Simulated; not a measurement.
# Surface bands of Ta(100)

A slab of Ta (space group Im3̄m) with (100) faces, 8 atomic planes thick (a = 3.303 Å in the plane). Dots are coloured by the share of each state in the outer layers of the two faces and the vacuum beyond; lines join the levels by number. Computed with PBEsol (a plane-wave cutoff of 420 eV and 12 × 12 × 1 k-points). Zero is the Fermi level.

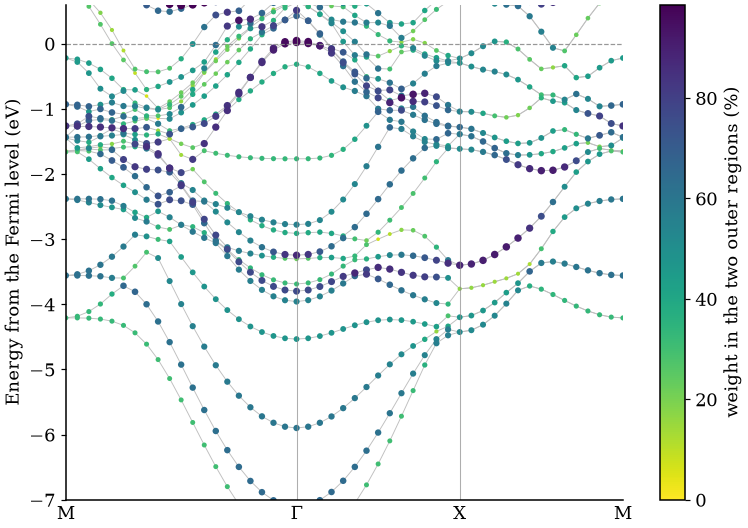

The most surface-bound level at the labelled points is the one at 0.02 eV at Γ, with 97 % of its weight in the two outer regions.

| point | energy (eV) | weight in the two outer regions (%) | weight in the middle region (%) |
| --- | --- | --- | --- |
| Γ | 0.02 | 97 | 1 |
| Γ | −3.25 | 87 | 5 |
| X | −3.40 | 89 | 8 |
| Γ | 0.51 | 82 | 5 |
| M | −1.26 | 84 | 9 |

That is how surface states and resonances show up in a slab. With only 8 planes, though, a film level with a node in the middle can look much the same. For comparison, half of all levels shown have more than 52 % of their weight in the outer regions and more than 33 % in the middle one. In a film of 8 planes other surface states can reach the middle too and so miss this list.

Bulk bands come out as bundles of lines, one for each standing wave across the film, where a thick crystal would show a filled area. Spin–orbit coupling is left out; with Ta it would split and shift some states.

The run (SCF, states at listed k-points and DOS, PBEsol, Ta, 8 atoms, k-mesh 12×12×1, cutoff 420 eV) took 19 s on 4 threads of Intel Xeon at 2.80GHz (Skylake/Cascade Lake), shared host.
